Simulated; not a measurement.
**Single-point calculation, with input and output: TiH2O3**

TiH2O3, computed with RKS PBE0-D4/def2-SVP.

The geometry comes from this level: PBE0-D4/def2-SVP.

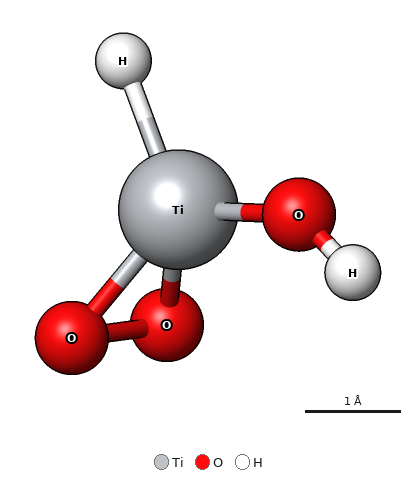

Figure 1. The structure as given in the input (ball-and-stick view, seen at a tilt). Sticks mark near contacts. Bond lengths as drawn: H–O 0.96 Å, H–Ti 1.71 Å, O–O 1.44 Å and O–Ti 1.77 to 1.78 Å.

## The input
```yaml
crystal:
  periodic: [false, false, false]
  atoms:
    - {symbol: Ti, position_ang: [0.326929, 0.220786, 0.037067]}
    - {symbol: O, position_ang: [-0.231393, 0.866439, -1.519814]}
    - {symbol: O, position_ang: [-0.808469, 1.521371, -0.377727]}
    - {symbol: O, position_ang: [-0.214075, -1.345640, 0.664042]}
    - {symbol: H, position_ang: [-0.957784, -1.954138, 0.642581]}
    - {symbol: H, position_ang: [1.884803, 0.691182, 0.553861]}
basis:
  gaussian: {orbitals: def2-SVP, initial_orbitals: start.molden}
hamiltonian: {xc: pbe0, dispersion: d4}
output: {orbitals: {seedname: orbitals}}
```

Run as:
```bash
dft run in.yaml --threads 4 --pin off --events-out ev --progress --plain --max-ram 3916MiB
```

## The program's output
```
Functional definition: PBE0
  name "PBE0"
  cite "Adamo & Barone, J. Chem. Phys. 110, 6158 (1999) doi:10.1063/1.478522"
  cite "Perdew, Burke & Ernzerhof, Phys. Rev. Lett. 77, 3865 (1996) doi:10.1103/PhysRevLett.77.3865"
  parent pbe
  parameter a = 0.25
  parameter kappa = 0.804
  parameter beta = 0.06672455060314922
  exchange = (1 - a)*pbe_x(kappa = kappa, mu = beta*pi^2/3) + a*exact_x
  correlation = pbe_c(beta = beta)
843 factors; integrals over basis functions are off by at most 9.0e-4 eV
mean field evaluation 1: about -29215.9280 eV, gradient 8.1e1 eV
mean field evaluation 2: about -29236.4694 eV, gradient 3.0e1 eV
mean field evaluation 4: about -29258.2597 eV, gradient 7.1e1 eV
mean field evaluation 8: about -29268.7684 eV, gradient 6.6e-1 eV
mean field evaluation 16: about -29267.5633 eV, gradient 2.3e1 eV
mean field evaluation 32: about -29268.7694 eV, gradient 2.6e-5 eV
mean field -29268.76940315 eV, -1075.6074364812 hartree, gradient 2.1e-5 eV, S^2 0.000000; 1 other end points of the search recorded, 0 dependent functions left out
reference -29268.76947551 eV, -1075.6074391406 hartree; 24, 24 occupied and 59, 59 virtual orbitals, 843 factors
Total energy: -29268.85965764 eV, -1075.6107532725 hartree
```

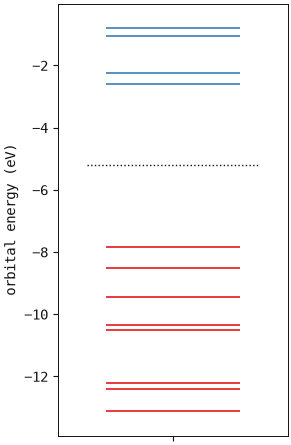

Figure 2. Orbital energies near the frontier; the dotted line parts filled from empty levels, and levels within 0.02 eV of each other stand side by side. Highest filled −7.82 eV, lowest empty −2.60 eV, 5.22 eV apart.

## Key numbers

| quantity | value |
| --- | --- |
| outcome | converged |
| total energy | −29268.8597 eV |
| mean-field energy | −29268.7695 eV |
| dispersion energy | −0.0902 eV |
| SCF solution under orbital rotations | stable |
| HOMO | −7.82 eV |
| LUMO | −2.60 eV |
| hardware | 4 threads of Arm Neoverse V2, 23 GiB of memory available, shared host |
| wall time | 1.2 s (CPU time 4.3 s) |
| peak memory | 0.15 GiB |
